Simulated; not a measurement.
**TaNi₃: single-point calculation**

The run: single-point calculation of TaNi₃ (Fmmm, 4 atoms in the cell). Method and program: DFT, LDA, PAW with the program's default frozen-core files, scalar-relativistic, no spin polarisation.

The structure derives from a Materials Project entry. Its volume is 0.82 times that of the source entry. It belongs to a series of runs on one base structure; here: volume scaled by 0.82, no spin polarisation, PAW files. Figures and captions count atoms from 1; the log counts them from 0 in places.

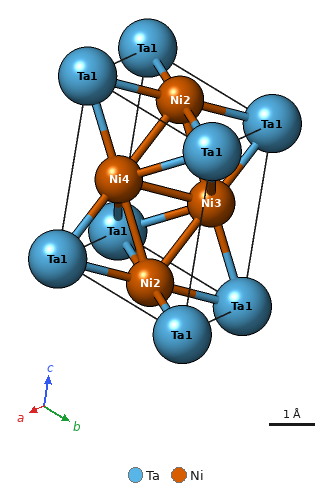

Figure 1. The input geometry (ball-and-stick view of the reduced cell, seen slightly off an axis; atoms are numbered from 1 in the order of the input). An atom can appear more than once, as a periodic image.

Results in brief

```tsv
quantity	value
outcome	converged
space group (tolerance 0.01 Å)	Fmmm (69)
electrons treated	67
free energy	−27003.2916 eV
Fermi energy	24.586 eV
pressure	60.03 GPa
largest force (length of the vector)	under 0.001 eV/Å
hardware	2 threads of Arm Neoverse V1, 24 GiB of memory available, shared host
wall time	7.1 s (CPU time 14 s)
peak memory	0.41 GiB
```

Notes

The run has no spin polarisation, so a magnetic state may lie lower. Spin–orbit coupling is left out, which matters for Ta. The cell is under a pressure of 60 GPa at this level, so it is not at its equilibrium volume.

Input
```yaml
crystal:
  lattice:
    - [0.0, 2.3878495775, 3.4674170532]
    - [2.3833957179, 0.0, 3.4674170532]
    - [2.3833957179, 2.3878495775, 0.0]
  atoms:
    - { symbol: Ta, position: [0.0, 0.0, 0.0] }
    - { symbol: Ni, position: [0.5, 0.5, 0.5] }
    - { symbol: Ni, position: [0.25, 0.25, 0.25] }
    - { symbol: Ni, position: [0.75, 0.75, 0.75] }
kpoints:
  mp_grid: { grid: [8, 8, 8] }
scf:
  occupations: { method: fermi_dirac, width: 0.05 }
hamiltonian:
  xc: lda
  pseudopotentials: { kind: paw }
output:
  forces: true
  stress: true
  eigenvalues: true
  write_density: true
  write_potential: true
  elf: true
  volumetric_format: npy
```

Launch command:
```bash
dft run input.yaml --threads 2 --pin off --max-ram 6144MiB --backend cpu --events-out ev --progress --plain --runs-dir out
```

Output
```
Engine: dft, aarch64-unknown-linux-gnu
Pseudopotentials: kind: paw
Pseudopotential: Ta, paw, valence charge 13, recommended cutoff 420 eV (normal), Ta.paw
Pseudopotential: Ni, paw, valence charge 18, recommended cutoff 420 eV (normal), Ni.paw
Functional definition: SPW92
  exchange = slater_x
  correlation = pw_c
Crystal: 4 atoms, lattice volume = 39.467 Å³
Basis set: ecut = 420 eV, 775 PW (Γ)
Bands: 41, of which v1, the nominal top of the filled ones, is band 34 counted from 1 (33 counted from 0)
Symmetry: 8 space group operations
Space group: Fmmm (ITA 69), of the structure as read, at distance tolerance 3.4e-5 Å
k-points: 95 of 512
Non-local potential: Ta, projectors of the file, l = 0: 3, l = 1: 2, l = 2: 2, l = 3: 1
Non-local potential: Ni, projectors of the file, l = 0: 3, l = 1: 2, l = 2: 3, l = 3: 1
PAW form: soft (Blöchl's): semilocal exchange-correlation on the pseudo side does not see the compensation charge
PAW frozen core: Ta, regenerated for the run's functional, and the local potential with it (the file was generated under x = pbe(κ = 0.804, μ = 0.2195149727645171), c = pbe(β = 0.06672455060314922))
PAW frozen core: Ni, regenerated for the run's functional, and the local potential with it (the file was generated under x = pbe(κ = 0.804, μ = 0.2195149727645171), c = pbe(β = 0.06672455060314922))
PAW one-centre angular grid: Ta, 590 points (default); XC on 64 Gauss nodes
PAW one-centre angular grid: Ni, 590 points (default); XC on 64 Gauss nodes
Initial density: superposition of atomic densities (neutral atoms: chi_scale 0, normalization atom), corrected by the library's trained network
Initial wavefunctions: pseudopotential atomic-orbital guess
Functional: x = slater, c = lda
SCF iter   1: F=—  HF=-27003.310996 eV  |F-HF|=—  |Δ(HF+E_count)|=         —  Δρ=2.26e-2  dr2=1.21e-1  ethr=1.77e-3  ⟨swp⟩=6.0  Hψ=13245  notcnv=0  defer=7
preconditioner: auto → Kerker (q_TF=auto, 2.980 Å⁻¹)  [metal: Δε(μ)=0.093 eV  Ē_g=12.452 eV  σ=0.050 eV  W_gap=0.42  n_scr=14 (ndim 8)  ℏωp=37.8 eV  f_vac=0.000  D(μ)=0.81/eV (n_scr^D=2)]
SCF iter   2: F=—  HF=-27003.294449 eV  |F-HF|=—  |Δ(HF+E_count)|=   1.65e-2  Δρ=6.55e-3  dr2=1.78e-2  ethr=1.81e-4  ⟨swp⟩=2.7  Hψ=7931  notcnv=0  defer=134
SCF iter   3: F=—  HF=-27003.292321 eV  |F-HF|=—  |Δ(HF+E_count)|=   2.13e-3  Δρ=2.44e-3  dr2=3.87e-3  ethr=2.65e-5  ⟨swp⟩=1.2  Hψ=3787  notcnv=0  defer=134
SCF iter   4: F=—  HF=-27003.291637 eV  |F-HF|=—  |Δ(HF+E_count)|=   6.84e-4  Δρ=4.95e-4  dr2=1.06e-4  ethr=5.78e-6  ⟨swp⟩=2.4  Hψ=5524  notcnv=0  defer=134
SCF iter   5: F=—  HF=-27003.291612 eV  |F-HF|=—  |Δ(HF+E_count)|=   2.52e-5  Δρ=2.62e-4  dr2=1.71e-5  ethr=1.58e-7  ⟨swp⟩=2.1  Hψ=5791  notcnv=0  defer=134
SCF iter   6: F=—  HF=-27003.291612 eV  |F-HF|=—  |Δ(HF+E_count)|=   5.20e-7  Δρ=1.21e-4  dr2=4.63e-6  ethr=2.56e-8  ⟨swp⟩=2.0  Hψ=5384  notcnv=0  defer=134
SCF iter   7: F=—  HF=-27003.291611 eV  |F-HF|=—  |Δ(HF+E_count)|=   1.98e-7  Δρ=2.28e-5  dr2=2.30e-7  ethr=6.91e-9  ⟨swp⟩=1.1  Hψ=3795  notcnv=0  defer=134
SCF iter   8: F=-27003.291611 eV  HF=-27003.291611 eV  |F-HF|=7.73e-9  |Δ(HF+E_count)|=   6.32e-8  Δρ=5.08e-6  dr2=8.75e-9  ethr=1.49e-10  ⟨swp⟩=12.8  Hψ=29414  notcnv=0
SCF 1 converged in 8 iterations: F = -27003.291611 eV  dr2 = 8.75e-9
  greatest PAW one-centre occupation: 1.002 electrons in one spin orbital (limit 2), on the Ni atom at site 1 (counted from 0), in its partial waves of l = 1
SCF converged after 8 iterations
Free energy (F): -27003.291611 eV
Harris-Foulkes:  -27003.291611 eV  (|F-HF|=7.73e-9)
Internal energy: -27003.284654 eV  (E = F + TS)
E sigma→0 (E₀):  -27003.288133 eV
Entropy (-TS):   -0.006957 eV (-1.739 meV/atom)
Fermi energy:    24.585504 eV
--- Per-component energies (eV) ---
  E_band       = -580.455285
  E_kinetic    = 1246.747686
  E_local      = -10268.373776  (includes V_loc(G=0)·N_el)
  E_nonlocal   = 1935.962219
  E_hartree    = 4373.296566
  E_xc         = -483.556272
  E_vxc        = -549.430845  (∫ρ·V_xc dr)
  E_paw        = -12837.642928  (= ΣΔE_a)
  E_vpaw       = -1691.961444  (= ΣTr[D̂ρ^β])
  E_aug_tail   = 0.001548  (compensation charges beyond the density's cutoff)
  E_ewald      = -10971.280962
  E_core_change = 1.561264  (= ΣΔE_core)
  E_smearing   = -0.006957  (= −TS)
  E_closure    = -0.000000  (closes the sum)
  Σ components = -27003.291611   (vs F -27003.291611, Δ=0.00e0)
--- Forces (eV/Å), atoms counted from 1 ---
  atom   1  Ta    -0.00000000     0.00000000     0.00000000
  atom   2  Ni     0.00000000     0.00000000     0.00000000
  atom   3  Ni    -0.00000000    -0.00000000     0.00000000
  atom   4  Ni     0.00000000     0.00000000    -0.00000000
  max |Σ_I F_I| component: 9.47e-29 eV/Å
--- Stress (GPa, compression-positive) ---
       60.484297      -0.000000      -0.000000
       -0.000000      59.580084       0.000000
       -0.000000       0.000000      60.027998
  P = ⅓ Tr σ = 60.0308 GPa (600.308 kbar)
--- Band table (eV; the first three rows and the last of 95) ---
  k-point 0: bands = ["-78.4719", "-78.4066", "-78.3759", "-43.0581", "-39.4402", "-39.4342", "-39.3793", "-39.3009", "-39.2995", "-39.2983", "-39.1228", "-39.1204", "-39.0439", "-9.7799", "-9.7506", "-9.7477", "14.0296", "18.0302", "18.7053", "18.9799", "19.9776", "20.7639", "20.7802", "21.1044", "21.1148", "21.5471", "21.9557", "21.9746", "22.5885", "22.8990", "23.4065", "24.2106", "25.9605", "25.9784", "26.2107", "26.2124", "27.1523", "29.4117", "33.7619", "33.7834", "34.7774"]
  k-point 1: bands = ["-78.4705", "-78.4063", "-78.3775", "-43.0596", "-39.4426", "-39.4364", "-39.3739", "-39.2971", "-39.2930", "-39.2921", "-39.1298", "-39.1274", "-39.0454", "-9.7838", "-9.7793", "-9.7506", "14.3719", "18.2203", "18.8490", "19.1279", "20.0187", "20.3986", "20.5242", "21.2525", "21.3777", "21.5974", "21.9213", "22.0606", "22.6912", "22.9007", "23.3395", "24.0542", "24.7254", "25.7201", "26.1062", "26.3266", "28.4036", "28.5434", "32.8916", "34.3986", "34.7583"]
  k-point 2: bands = ["-78.4672", "-78.4049", "-78.3821", "-43.0633", "-39.4476", "-39.4399", "-39.3584", "-39.2939", "-39.2759", "-39.2717", "-39.1520", "-39.1464", "-39.0479", "-9.8589", "-9.7851", "-9.7544", "15.3242", "18.7091", "19.1753", "19.5514", "20.0191", "20.1432", "20.3347", "21.2543", "21.3162", "21.7434", "22.0387", "22.2104", "22.6896", "22.8882", "22.9436", "23.4214", "23.7452", "25.0755", "26.2766", "26.3995", "27.4245", "29.0607", "31.2670", "33.4483", "35.5805"]
  k-point 94: bands = ["-78.4603", "-78.4182", "-78.3763", "-43.0722", "-39.4615", "-39.4564", "-39.3199", "-39.2944", "-39.2737", "-39.2733", "-39.1278", "-39.1252", "-39.0864", "-9.8379", "-9.7438", "-9.7410", "16.7602", "17.4571", "17.8159", "18.7759", "19.0069", "19.0099", "20.0437", "20.3848", "21.9855", "22.6292", "22.6453", "22.6565", "23.3162", "23.3223", "23.5184", "23.5886", "24.2092", "26.7367", "27.7557", "27.7657", "27.7780", "28.3418", "28.3490", "29.1474", "37.0795"]
```

File rho_z.tsv
```
# z_ang	rho[e/angstrom^3]
# format = dft-planar-average/11
# lattice	0.000000000	2.387849577	3.467417053
# lattice	2.383395718	0.000000000	3.467417053
# lattice	2.383395718	2.387849577	0.000000000
# sites	4
# site	73	0.000000000	0.000000000	0.000000000
# site	28	2.383395718	2.387849577	3.467417053
# site	28	1.191697859	1.193924789	1.733708527
# site	28	3.575093577	3.581774366	5.201125580
0.000000	1.012788e0
0.140574	1.045654e0
0.281148	1.154201e0
0.421723	1.375933e0
0.562297	1.733476e0
0.702871	2.115739e0
0.843445	2.269779e0
0.984020	2.066121e0
1.124594	1.710410e0
1.265168	1.540857e0
1.405742	1.704441e0
1.546316	2.041303e0
1.686891	2.213809e0
1.827465	2.041303e0
1.968039	1.704441e0
2.108613	1.540857e0
2.249188	1.710410e0
2.389762	2.066121e0
2.530336	2.269779e0
2.670910	2.115739e0
2.811484	1.733476e0
2.952059	1.375933e0
3.092633	1.154201e0
3.233207	1.045654e0
```

File v_z.tsv
```
# z_ang	v_es[eV]	v_tot[eV]
# format = dft-planar-average/11
# xc	lda
# density_cutoff_ev	1680
# datasets	Ta=:simpson_from_first_knot:soft:shift=-2157381	Ni=:simpson_from_first_knot:soft:shift=-2658411
# lattice	0.000000000	2.387849577	3.467417053
# lattice	2.383395718	0.000000000	3.467417053
# lattice	2.383395718	2.387849577	0.000000000
# sites	4
# site	73	0.000000000	0.000000000	0.000000000
# site	28	2.383395718	2.387849577	3.467417053
# site	28	1.191697859	1.193924789	1.733708527
# site	28	3.575093577	3.581774366	5.201125580
0.000000	9.123308e0	-5.747328e0
0.140574	9.009024e0	-5.854032e0
0.281148	8.804046e0	-6.016081e0
0.421723	8.800845e0	-5.907188e0
0.562297	9.108348e0	-5.416370e0
0.702871	9.577567e0	-4.729189e0
0.843445	9.962651e0	-4.139489e0
0.984020	1.023523e1	-3.709637e0
1.124594	1.051756e1	-3.326192e0
1.265168	1.090268e1	-2.885343e0
1.405742	1.145378e1	-2.306270e0
1.546316	1.203804e1	-1.708784e0
1.686891	1.228947e1	-1.453425e0
1.827465	1.203804e1	-1.708784e0
1.968039	1.145378e1	-2.306270e0
2.108613	1.090268e1	-2.885343e0
2.249188	1.051756e1	-3.326192e0
2.389762	1.023523e1	-3.709637e0
2.530336	9.962651e0	-4.139489e0
2.670910	9.577567e0	-4.729189e0
2.811484	9.108348e0	-5.416370e0
2.952059	8.800845e0	-5.907188e0
3.092633	8.804046e0	-6.016081e0
3.233207	9.009024e0	-5.854032e0
```

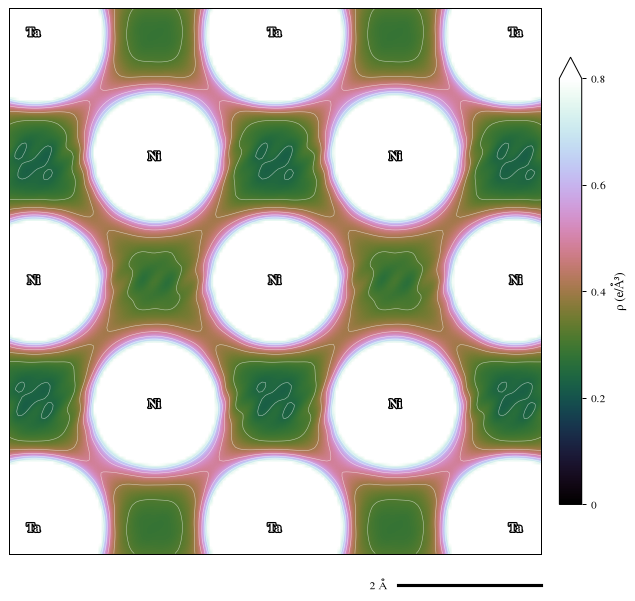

Figure 2. Valence charge density (pseudo) on the (100) plane of the conventional cell. The section cuts through Ta and Ni sites. Away from the nuclei the density in this plane falls to 0.22 e/Å³ at its lowest. Core electrons are frozen (PAW), so the fields are smoothed inside the atomic spheres.
